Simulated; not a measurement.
**Charge state 0 of Ga_i (4-fold void) in Ga2O3 (R-3c)**

One charge state (0) of a self-interstitial in Ga2O3 (R-3c), run in a cell of 80 host atoms with 1 Ga put in.

Program: an electronic-structure code. Level of theory: plane-wave PAW DFT, PBEsol; relaxation and single points of a defect supercell. Results are calculated unless marked as measured.

## (1) Set-up

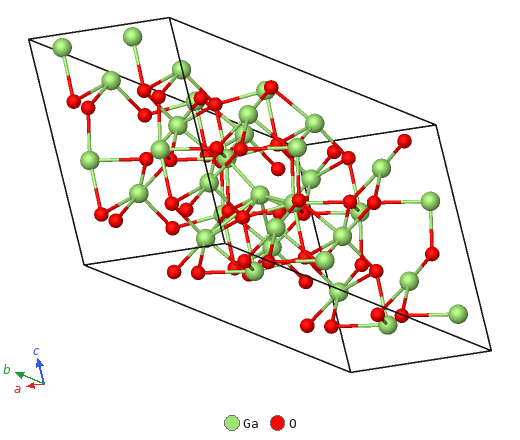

The cell as given, from a free direction (gallium green, oxygen red).

The cell holds 81 atoms: 33 Ga and 48 O. Its edges and angles: a = 10.665 Å, b = 10.665 Å, c = 10.665 Å, α = 55.9°, β = 55.9°, γ = 55.9°. It derives from Ga2O3 (space group R-3c). Nearest the centre at fractional (0.043, 0.489, 0.447): Ga81 at 0.00 Å, Ga41 at 1.82 Å, O26 at 1.82 Å, O69 at 1.82 Å, O8 at 1.82 Å, Ga33 at 2.18 Å, O75 at 2.42 Å, O17 at 2.42 Å.

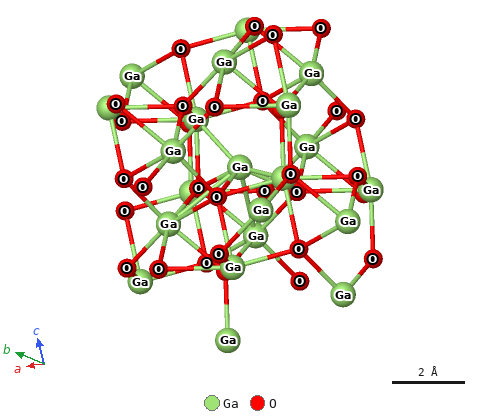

The atoms within 5 Å of the centre.

Coordinates:

```xyz
81
Lattice="5.0010 2.8873 8.9658 -5.0010 2.8873 8.9658 0.0000 -5.7747 8.9658" Properties=species:S:1:pos:R:3 pbc="T T T"
Ga    0.0000    0.0000   11.5084
Ga    0.0000    0.0000    8.6647
Ga    0.0000    0.0000    1.9403
Ga    0.0000    0.0000    4.7840
O     0.7571    1.5760    5.6036
O     0.9863   -1.4437    5.6036
O    -1.7434   -0.1323    5.6036
O    -0.7571   -1.5760    7.8451
O     1.7434    0.1323    7.8451
O    -0.9863    1.4437    7.8451
Ga    0.0000   -2.8873   15.9913
Ga    0.0000   -2.8873   13.1476
Ga    0.0000   -2.8873    6.4232
Ga    0.0000   -2.8873    9.2670
O     0.7571   -1.3114   10.0866
O     0.9863   -4.3310   10.0866
O    -1.7434   -3.0197   10.0866
O    -0.7571   -4.4633   12.3280
O     1.7434   -2.7550   12.3280
O    -0.9863   -1.4437   12.3280
Ga   -2.5005    1.4437   15.9913
Ga   -2.5005    1.4437   13.1476
Ga   -2.5005    1.4437    6.4232
Ga   -2.5005    1.4437    9.2670
O    -1.7434    3.0197   10.0866
O    -1.5142    0.0000   10.0866
O    -4.2439    1.3114   10.0866
O    -3.2576   -0.1323   12.3280
O    -0.7571    1.5760   12.3280
O    -3.4868    2.8873   12.3280
Ga   -2.5005   -1.4437   20.4742
Ga   -2.5005   -1.4437   17.6305
Ga   -2.5005   -1.4437   10.9061
Ga   -2.5005   -1.4437   13.7499
O    -1.7434    0.1323   14.5695
O    -1.5142   -2.8873   14.5695
O    -4.2439   -1.5760   14.5695
O    -3.2576   -3.0197   16.8109
O    -0.7571   -1.3114   16.8109
O    -3.4868    0.0000   16.8109
Ga    2.5005    1.4437   15.9913
Ga    2.5005    1.4437   13.1476
Ga    2.5005    1.4437    6.4232
Ga    2.5005    1.4437    9.2670
O     3.2576    3.0197   10.0866
O     3.4868    0.0000   10.0866
O     0.7571    1.3114   10.0866
O     1.7434   -0.1323   12.3280
O     4.2439    1.5760   12.3280
O     1.5142    2.8873   12.3280
Ga    2.5005   -1.4437   20.4742
Ga    2.5005   -1.4437   17.6305
Ga    2.5005   -1.4437   10.9061
Ga    2.5005   -1.4437   13.7499
O     3.2576    0.1323   14.5695
O     3.4868   -2.8873   14.5695
O     0.7571   -1.5760   14.5695
O     1.7434   -3.0197   16.8109
O     4.2439   -1.3114   16.8109
O     1.5142    0.0000   16.8109
Ga    0.0000    2.8873   20.4742
Ga    0.0000    2.8873   17.6305
Ga    0.0000    2.8873   10.9061
Ga    0.0000    2.8873   13.7499
O     0.7571    4.4633   14.5695
O     0.9863    1.4437   14.5695
O    -1.7434    2.7550   14.5695
O    -0.7571    1.3114   16.8109
O     1.7434    3.0197   16.8109
O    -0.9863    4.3310   16.8109
Ga    0.0000    0.0000   24.9572
Ga    0.0000    0.0000   22.1134
Ga    0.0000    0.0000   15.3891
Ga    0.0000    0.0000   18.2328
O     0.7571    1.5760   19.0524
O     0.9863   -1.4437   19.0524
O    -1.7434   -0.1323   19.0524
O    -0.7571   -1.5760   21.2938
O     1.7434    0.1323   21.2938
O    -0.9863    1.4437   21.2938
Ga   -2.2294   -1.0461    8.7786
```

Known beforehand: the electronic dielectric constant, (4.48, 4.48, 4.34), and the static one, (13.08, 13.08, 18.82), computed on the host (DFPT, PBEsol).

The cell's shortest repeat is 10.0 Å.

The total moment is held at 1 μB.

## (2) Relaxation, PBEsol

Each atom starts 0.05 Å or so off its site in a random direction. Forces are taken at one point at (¼, ¼, ¼). The electron count is odd, so at least one spin is unpaired; this run locks the moment at 1 μB.

Contents of q0_M1.relax/input.yaml:

```yaml
crystal:
  lattice:
    - [2.50051634, 1.4436738, 4.48291352]
    - [-2.50051634, 1.4436738, 4.48291352]
    - [0.0, -2.88734754, 4.48291354]
  atoms:
    - { symbol: Ga, position: [0.85572467, 0.85572467, 0.85572467] }
    - { symbol: Ga, position: [0.64427533, 0.64427533, 0.64427533] }
    - { symbol: Ga, position: [0.14427533, 0.14427533, 0.14427533] }
    - { symbol: Ga, position: [0.35572467, 0.35572467, 0.35572467] }
    - { symbol: O, position: [0.75, 0.4472156, 0.0527844] }
    - { symbol: O, position: [0.4472156, 0.0527844, 0.75] }
    - { symbol: O, position: [0.0527844, 0.75, 0.4472156] }
    - { symbol: O, position: [0.25, 0.5527844, 0.9472156] }
    - { symbol: O, position: [0.9472156, 0.25, 0.5527844] }
    - { symbol: O, position: [0.5527844, 0.9472156, 0.25] }
  supercell: [2, 2, 2]
  defects:
    - { interstitial: { symbol: Ga, position: [0.043095, 0.488884, 0.447135] } }
basis:
  ecutwfc: 420
  xc_grid: 2
hamiltonian:
  xc: pbesol
  pseudopotentials: { kind: paw, paw: { folder: soft_1 }, xc_functional: pbe }
kpoints:
  mp_grid: { grid: [1, 1, 1], shift: [0.25, 0.25, 0.25] }
magnetization:
  spin_polarized: true
  initial_magnetization: 1
  spin_locking: { lock_magnetization: hard }
scf:
  occupations: { method: fixed }
  max_iter: 60
output:
  forces: true
  charged_corrections:
    epsilon: [4.48, 4.48, 4.34]
    static_epsilon: [13.08, 13.08, 18.82]
relax:
  f_tol: 0.02
  max_steps: 80
  random_displacement: { amplitude: 0.05, seed: 8173 }
checkpoint:
  write: "../q0_M1.relax.run"
  compress: false
  write_wavefunctions: true
  write_every: 100000
```

Started as:

```bash
> dft run input.yaml --threads 4 --pin off --max-ram 15073MiB --backend cpu --events-out ev --progress --plain --runs-dir out
```

Numbers of over 12 decimals in the logs are rounded to 6 here.

The program printed:

```text
[... repeated set-up lines and file paths are left out, and long positions are rounded to six places ...]
Engine: dft, aarch64-unknown-linux-gnu
Pseudopotentials: kind: paw
Pseudopotential: Ga, paw, valence charge 13, recommended cutoff 420 eV (normal), soft_1/Ga.paw
Pseudopotential: O, paw, valence charge 6, recommended cutoff 420 eV (normal), soft_1/O.paw
Functional definition: PBEsol
  exchange = pbesol_x
  correlation = pbesol_c
Crystal: 81 atoms, lattice volume = 776.784 Å³
Basis set: ecut = 420 eV, 15215 PW (Γ), exchange–correlation on 144×144×144 points (8 copies of the dense FFT grid, shifted against one another)
Bands: 440, of which v1, the nominal top of the filled ones, is band 359 counted from 1 (358 counted from 0)
Symmetry: 1 space group operations
k-points: 1
Non-local potential: Ga, projectors of the file, l = 0: 2, l = 1: 2, l = 2: 3, l = 3: 1
Non-local potential: O, projectors of the file, l = 0: 2, l = 1: 2, l = 2: 1
PAW form: soft (Blöchl's): semilocal exchange-correlation on the pseudo side does not see the compensation charge
PAW frozen core: Ga, regenerated for the run's functional, and the local potential with it (the file was generated under x = pbe(κ = 0.804, μ = 0.219515), c = pbe(β = 0.066725))
PAW frozen core: O, regenerated for the run's functional, and the local potential with it (the file was generated under x = pbe(κ = 0.804, μ = 0.219515), c = pbe(β = 0.066725))
PAW one-centre angular grid: Ga, 590 points (default); XC on 64 Gauss nodes
PAW one-centre angular grid: O, 110 points (default); XC on 64 Gauss nodes
Initial density: superposition of atomic densities (chi_scale 0.1, normalization cell, long waves kept (reshape's long-wave potential 0.40 eV rms))
Starting moments: Σ|m| = 1 μB on 81 of 81 sites
Initial wavefunctions: pseudopotential atomic-orbital guess
Functional: x = pbesol(κ = 0.804, μ = 0.123457), c = pbesol(β = 0.046)
SCF iter   1: F=—  HF=-150481.781250 eV  |F-HF|=—  |Δ(HF+E_count)|=         —  Δρ=6.06e-2 (↑5.89e-2 ↓6.06e-2)  dr2=5.58e1  dr2_m=8.67e-2  M=1.000 μB ∫|m|=1.041 μB  β_m=0.30  ethr=3.10e-3  ⟨swp⟩=5.0  Hψ=2516  notcnv=0  defer=156
preconditioner: auto → Resta (q_TF=auto, 2.692 Å⁻¹)  ε∞=4.5  [insulator: Δε(μ)=0.423 eV  Ē_g=19.068 eV  n_scr=276 (ndim 8)  ℏωp=35.7 eV  f_vac=0.000  ε∞_Penn≈4.5]
spin=Collinear: Resta preconditioning applied to the charge; magnetization (m = ρ↑ − ρ↓) channel mixes plain (no charge-response kernel on spin).
SCF iter   2: F=—  HF=-150472.259897 eV  |F-HF|=—  |Δ(HF+E_count)|=    9.52e0  Δρ=4.06e-2 (↑3.87e-2 ↓4.06e-2)  dr2=2.32e1  dr2_m=1.75e-2  M=1.000 μB ∫|m|=1.070 μB  β_m=0.57  ethr=3.10e-3  ⟨swp⟩=2.0  Hψ=1593  notcnv=0  defer=157
SCF iter   3: F=—  HF=-150464.435222 eV  |F-HF|=—  |Δ(HF+E_count)|=    7.82e0  Δρ=9.57e-3 (↑9.57e-3 ↓9.13e-3)  dr2=1.96e0  dr2_m=8.27e-3  M=1.000 μB ∫|m|=1.107 μB  β_m=0.56  ethr=3.10e-3  ⟨swp⟩=3.0  Hψ=1571  notcnv=0  defer=154
SCF iter   4: F=—  HF=-150463.871280 eV  |F-HF|=—  |Δ(HF+E_count)|=   5.64e-1  Δρ=2.67e-3 (↑2.50e-3 ↓2.67e-3)  dr2=1.77e-1  dr2_m=7.74e-3  M=1.000 μB ∫|m|=1.117 μB  β_m=0.66  ethr=2.73e-4  ⟨swp⟩=3.0  Hψ=1452  notcnv=0  defer=159
SCF iter   5: F=—  HF=-150463.953046 eV  |F-HF|=—  |Δ(HF+E_count)|=   8.18e-2  Δρ=1.61e-3 (↑1.61e-3 ↓1.49e-3)  dr2=5.45e-2  dr2_m=1.06e-3  M=1.000 μB ∫|m|=1.121 μB  β_m=0.83  ethr=2.47e-5  ⟨swp⟩=2.0  Hψ=1678  notcnv=0  defer=159
SCF iter   6: F=—  HF=-150463.986880 eV  |F-HF|=—  |Δ(HF+E_count)|=   3.38e-2  Δρ=1.27e-3 (↑1.27e-3 ↓1.04e-3)  dr2=3.80e-2  dr2_m=2.75e-4  M=1.000 μB ∫|m|=1.124 μB  β_m=0.67  ethr=7.60e-6  ⟨swp⟩=3.0  Hψ=1451  notcnv=0  defer=159
SCF iter   7: F=—  HF=-150463.979955 eV  |F-HF|=—  |Δ(HF+E_count)|=   6.92e-3  Δρ=2.31e-4 (↑2.31e-4 ↓1.83e-4)  dr2=1.16e-3  dr2_m=4.90e-5  M=1.000 μB ∫|m|=1.125 μB  β_m=0.82  ethr=5.31e-6  ⟨swp⟩=3.0  Hψ=1451  notcnv=0  defer=159
SCF iter   8: F=—  HF=-150463.980082 eV  |F-HF|=—  |Δ(HF+E_count)|=   1.27e-4  Δρ=1.04e-4 (↑1.03e-4 ↓1.04e-4)  dr2=3.02e-4  dr2_m=2.91e-6  M=1.000 μB ∫|m|=1.126 μB  β_m=0.72  ethr=1.62e-7  ⟨swp⟩=2.0  Hψ=1598  notcnv=0  defer=159
SCF iter   9: F=—  HF=-150463.980042 eV  |F-HF|=—  |Δ(HF+E_count)|=   3.97e-5  Δρ=3.21e-5 (↑3.21e-5 ↓3.00e-5)  dr2=2.81e-5  dr2_m=3.05e-7  M=1.000 μB ∫|m|=1.126 μB  β_m=0.76  ethr=4.21e-8  ⟨swp⟩=2.0  Hψ=1436  notcnv=0  defer=159
SCF iter  10: F=-150463.980051 eV  HF=-150463.980052 eV  |F-HF|=5.20e-7  |Δ(HF+E_count)|=   9.60e-6  Δρ=1.49e-5 (↑1.49e-5 ↓1.47e-5)  dr2=5.08e-6  dr2_m=5.16e-8  M=1.000 μB ∫|m|=1.126 μB  ethr=1.39e-9  ⟨swp⟩=4.0  Hψ=2942  notcnv=0
SCF 1 converged in 10 iterations: F = -150463.980051 eV  dr2 = 5.08e-6
  greatest PAW one-centre occupation: 0.998 electrons in one spin orbital (limit 2), on the Ga atom at site 40 (counted from 0), in its partial waves of l = 2
relax step   1: F+E_penalty+E_count = -150463.98005125 eV  Δ(F+E_penalty+E_count) = +0.000e0 eV  max|allowed force component| = 1.684e1 eV/Å  Δτ_max = 0.0000 Å  (10 SCF iters, dr2 threshold 1.00e-5 eV, accepted)
[... the SCF cycles and remarks between the steps are left out from here to the last step ...]
relax step   2: F+E_penalty+E_count = -150468.91338188 eV  Δ(F+E_penalty+E_count) = -4.933e0 eV  max|allowed force component| = 5.802e0 eV/Å  Δτ_max = 0.1967 Å  (7 SCF iters, dr2 threshold 1.00e-4 eV, accepted)
relax step   3: F+E_penalty+E_count = -150470.66613917 eV  Δ(F+E_penalty+E_count) = -1.753e0 eV  max|allowed force component| = 1.761e0 eV/Å  Δτ_max = 0.2000 Å  (8 SCF iters, dr2 threshold 1.00e-4 eV, accepted)
relax step   4: F+E_penalty+E_count = -150471.07720770 eV  Δ(F+E_penalty+E_count) = -4.111e-1 eV  max|allowed force component| = 5.176e-1 eV/Å  Δτ_max = 0.2000 Å  (7 SCF iters, dr2 threshold 1.00e-4 eV, accepted)
relax step   5: F+E_penalty+E_count = -150471.11054248 eV  Δ(F+E_penalty+E_count) = -3.333e-2 eV  max|allowed force component| = 6.934e-1 eV/Å  Δτ_max = 0.1376 Å  (6 SCF iters, dr2 threshold 2.31e-5 eV, accepted)
relax step   6: F+E_penalty+E_count = -150471.17416652 eV  Δ(F+E_penalty+E_count) = -6.362e-2 eV  max|allowed force component| = 2.403e-1 eV/Å  Δτ_max = 0.0770 Å  (6 SCF iters, dr2 threshold 4.15e-5 eV, accepted)
relax step   7: F+E_penalty+E_count = -150471.19557524 eV  Δ(F+E_penalty+E_count) = -2.141e-2 eV  max|allowed force component| = 3.286e-2 eV/Å  Δτ_max = 0.0442 Å  (6 SCF iters, dr2 threshold 6.93e-6 eV, accepted)
SCF iter   1: F=—  HF=-150471.196969 eV  |F-HF|=—  |Δ(HF+E_count)|=         —  Δρ=1.97e-4 (↑1.89e-4 ↓1.97e-4)  dr2=3.98e-4  dr2_m=1.63e-6  M=1.000 μB ∫|m|=1.110 μB  β_m=0.30  ethr=5.89e-7  ⟨swp⟩=4.0  Hψ=1979  notcnv=0  defer=159
SCF iter   2: F=—  HF=-150471.196901 eV  |F-HF|=—  |Δ(HF+E_count)|=   6.79e-5  Δρ=1.36e-4 (↑1.31e-4 ↓1.36e-4)  dr2=1.88e-4  dr2_m=8.89e-7  M=1.000 μB ∫|m|=1.110 μB  β_m=0.61  ethr=5.55e-8  ⟨swp⟩=1.0  Hψ=958  notcnv=0  defer=152
SCF iter   3: F=—  HF=-150471.196872 eV  |F-HF|=—  |Δ(HF+E_count)|=   2.84e-5  Δρ=1.76e-5 (↑1.70e-5 ↓1.76e-5)  dr2=7.08e-6  dr2_m=1.62e-8  M=1.000 μB ∫|m|=1.110 μB  β_m=0.60  ethr=2.62e-8  ⟨swp⟩=2.0  Hψ=1349  notcnv=0  defer=152
SCF iter   4: F=—  HF=-150471.196014 eV  |F-HF|=—  |Δ(HF+E_count)|=   8.58e-4  Δρ=6.92e-6 (↑6.92e-6 ↓6.67e-6)  dr2=1.16e-6  dr2_m=3.78e-9  M=1.000 μB ∫|m|=1.110 μB  β_m=0.80  ethr=9.87e-10  ⟨swp⟩=2.0  Hψ=1435  notcnv=0  defer=152
SCF iter   5: F=—  HF=-150471.196014 eV  |F-HF|=—  |Δ(HF+E_count)|=   3.75e-7  Δρ=3.15e-6 (↑3.15e-6 ↓3.11e-6)  dr2=2.38e-7  dr2_m=2.54e-10  M=1.000 μB ∫|m|=1.110 μB  β_m=0.69  ethr=1.62e-10  ⟨swp⟩=2.0  Hψ=1373  notcnv=0  defer=152
SCF iter   6: F=-150471.196014 eV  HF=-150471.196014 eV  |F-HF|=2.91e-11  |Δ(HF+E_count)|=   5.50e-8  Δρ=6.48e-7 (↑6.33e-7 ↓6.48e-7)  dr2=1.25e-8  dr2_m=2.09e-11  M=1.000 μB ∫|m|=1.110 μB  ethr=1.39e-11  ⟨swp⟩=4.0  Hψ=2346  notcnv=0
SCF 8 converged in 6 iterations: F = -150471.196014 eV  dr2 = 1.25e-8
relax step   8: F+E_penalty+E_count = -150471.19601435 eV  Δ(F+E_penalty+E_count) = -4.391e-4 eV  max|allowed force component| = 3.108e-3 eV/Å  Δτ_max = 0.0041 Å  (6 SCF iters, accepted)
NSCF: frozen V_eff on 1 k-points
the band table was solved once a step of the walk had ended and its energy, with any forces and stress, was formed, with the checks that follow a solve (3329 applications of the Hamiltonian). They found nothing against the state; [...]
SCF converged after 6 iterations
Stability checked in part: among states of this total moment the steps that led to this state did not find it unstable. No probe was made; neither looks for a lower state of another moment (fixed_total_moment; see scf.lower_state_search)
Magnetization: 1.0000 μB (359.0000 up, 358.0000 down)
Absolute magnetization: 1.0260 μB (∫|ρ↑−ρ↓|, with the PAW one-centre terms)
Spin contamination: 0.0001 ħ² per cell (⟨S²⟩ above its minimum at these occupations)
Per-site moments (μB) at R_I (Å): [(0.00510996, 0.788988), (0.00424962, 0.777687), (0.00322991, 0.787650), [... 78 left out ...]
Free energy (F): -150471.196014 eV
Harris-Foulkes:  -150471.196014 eV  (|F-HF|=2.91e-11)
Internal energy: -150471.196014 eV  (E = F + TS)
E sigma→0 (E₀):  -150471.196014 eV
Fermi energy:    14.065626 (↑ 14.065626, ↓ 12.275547) eV
--- Per-component energies (eV) ---
  E_band       = 141.310155
  E_kinetic    = 11860.431112
  E_local      = -51899.960786  (includes V_loc(G=0)·N_el)
  E_nonlocal   = -323.067616
  E_hartree    = 31366.438455
  E_xc         = -5455.175261
  E_vxc        = -6201.840722  (∫ρ·V_xc dr)
  E_paw        = -72252.376469  (= ΣΔE_a)
  E_vpaw       = -16027.158565  (= ΣTr[D̂ρ^β])
  E_aug_tail   = 0.030800  (compensation charges beyond the density's cutoff)
  E_ewald      = -63797.688381
  E_core_change = 30.172131  (= ΣΔE_core)
  E_smearing   = -0.000000  (= −TS)
  E_closure    = -0.000000  (closes the sum)
  Σ components = -150471.196014   (vs F -150471.196014, Δ=0.00e0)
--- Forces (eV/Å), atoms counted from 1 ---
  atom   1  Ga    -0.00007964    -0.00094361     0.00120873
  atom   2  Ga     0.00005743     0.00179056     0.00136865
  [... 5 atoms left out ...]
  atom   8  O     -0.00037859    -0.00136345    -0.00099728
  [... 8 atoms left out ...]
  atom  17  O      0.00100011     0.00118837    -0.00293037
  [... 8 atoms left out ...]
  atom  26  O     -0.00075796    -0.00009405    -0.00283346
  [... 6 atoms left out ...]
  atom  33  Ga    -0.00046377     0.00012848     0.00308666
  [... 7 atoms left out ...]
  atom  41  Ga    -0.00041157     0.00004424    -0.00108165
  [... 18 atoms left out ...]
  atom  60  O     -0.00108076     0.00087325    -0.00128312
  [... 8 atoms left out ...]
  atom  69  O      0.00229258     0.00019876    -0.00122722
  [... 5 atoms left out ...]
  atom  75  O      0.00046417    -0.00105867    -0.00278308
  [... 5 atoms left out ...]
  atom  81  Ga    -0.00039592    -0.00047851     0.00173337
  max |Σ_I F_I| component: 5.54e-5 eV/Å
--- Band table (eV) ---
  k-point 0 ↑: bands = ["-9.7498", "-9.2752", "-9.0419", "-8.8661", [... 432 left out ...] "20.9865", "20.9868", "21.1321", "21.1349"]
  k-point 0 ↓: bands = ["-9.7315", "-9.2566", "-9.0243", "-8.8512", [... 432 left out ...] "21.0141", "21.0143", "21.1585", "21.1606"]
--- Relaxed structure (8 steps of the walk, 8 accepted, 0 SCFs on fresh bases) ---
  F+E_penalty+E_count = -150471.19601435 eV   max|allowed force component| = 3.108e-3 eV/Å
  atoms:
    - { symbol: Ga, position: [0.429425, 0.426582, 0.427570] }
    - { symbol: Ga, position: [0.330260, 0.315760, 0.316723] }
    [... 5 atoms left out ...]
    - { symbol: O, position: [0.117994, 0.293159, 0.462896] }
    [... 8 atoms left out ...]
    - { symbol: O, position: [0.037737, 0.382288, 0.706774] }
    [... 8 atoms left out ...]
    - { symbol: O, position: [0.207127, 0.537017, 0.382659] }
    [... 6 atoms left out ...]
    - { symbol: Ga, position: [0.090900, 0.590163, 0.590544] }
    [... 7 atoms left out ...]
    - { symbol: Ga, position: [0.910112, 0.409355, 0.409747] }
    [... 18 atoms left out ...]
    - { symbol: O, position: [0.793896, 0.462520, 0.617635] }
    [... 8 atoms left out ...]
    - { symbol: O, position: [0.963249, 0.617273, 0.293531] }
    [... 5 atoms left out ...]
    - { symbol: O, position: [0.883019, 0.706395, 0.537389] }
    [... 5 atoms left out ...]
    - { symbol: Ga, position: [0.000512, 0.499772, 0.500135] }
```

Run time: 5.8 min. Hardware: 4 threads of Arm Neoverse V1, shared host; peak memory 4 GiB; 23 min of CPU time.

Step by step:

```
step  energy less that of the first step (eV)  largest force component (eV/Å)
   1                                   0.0000                         16.8374
   2                                  -4.9333                          5.8025
   3                                  -6.6861                          1.7614
   4                                  -7.0972                          0.5176
   5                                  -7.1305                          0.6934
   6                                  -7.1941                          0.2403
   7                                  -7.2155                          0.0329
   8                                  -7.2160                          0.0031
```

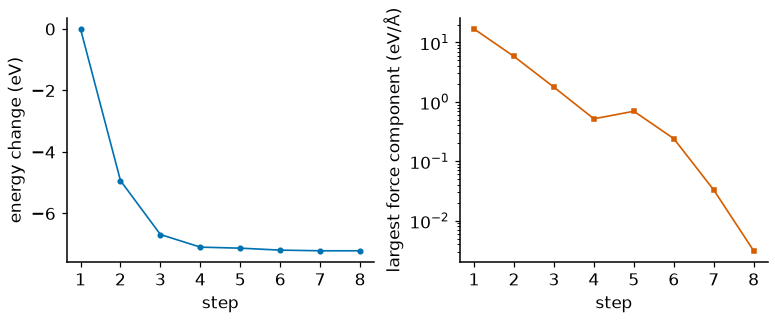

Energy and largest force along the relaxation.

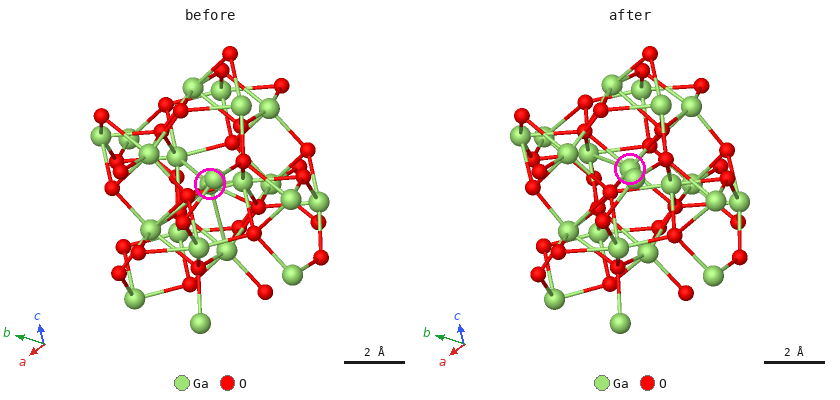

Before and after: the atoms that start within 5 Å of the centre. Ga81, which moves most, is ringed if it is among them.

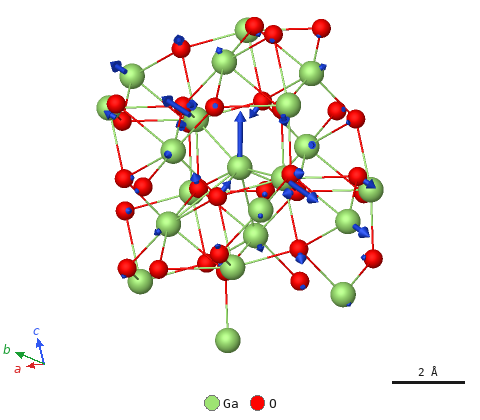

Displacements in the relaxation from the typed sites near the centre, exaggerated, the mean shift taken out; the longest in the cell stands for 0.51 Å.

The atoms that moved most (Å, from the sites as typed, ahead of the random displacement, the mean shift of all atoms taken out):

```
atom      dx      dy      dz  length
Ga81  -0.268  -0.393   0.185   0.510
Ga41   0.003   0.005  -0.493   0.493
Ga33   0.003   0.005   0.489   0.489
Ga42   0.003   0.005  -0.273   0.274
Ga34   0.003   0.005   0.269   0.269
  O7  -0.021   0.084  -0.136   0.161
 O55   0.084  -0.013  -0.136   0.161
 O20   0.059   0.065   0.132   0.159
```

The largest force component ends at 0.0031 eV/Å, within the tolerance of 0.02 eV/Å. The energy fell by 7.22 eV, counted from the randomly displaced start.

Neighbours of Ga81 at the end:

```
atom  distance (Å)
  O8         1.978
 O69         1.978
 O26         1.978
 O60         1.978
 O75         1.978
 O17         1.978
Ga33         2.431
Ga41         2.432
```

(Part 1 of 2 ends here.)

[Logs are printed without paths, hosts, clocks, repeated set-up lines and the standing remarks that a program may print on its own settings, such as how far it seeks lower states.]

[Hosts, paths, dates, database ids (printed as entryN), source tags and the programs' standing remarks are cut or masked in the printed files.]

[A defect's name tells the site on which it was built; relaxed atoms can leave that site.]

[For some hosts the program warned that the k-mesh of the response run may be too coarse for force constants and the static dielectric constant; such warnings are not shown here.]
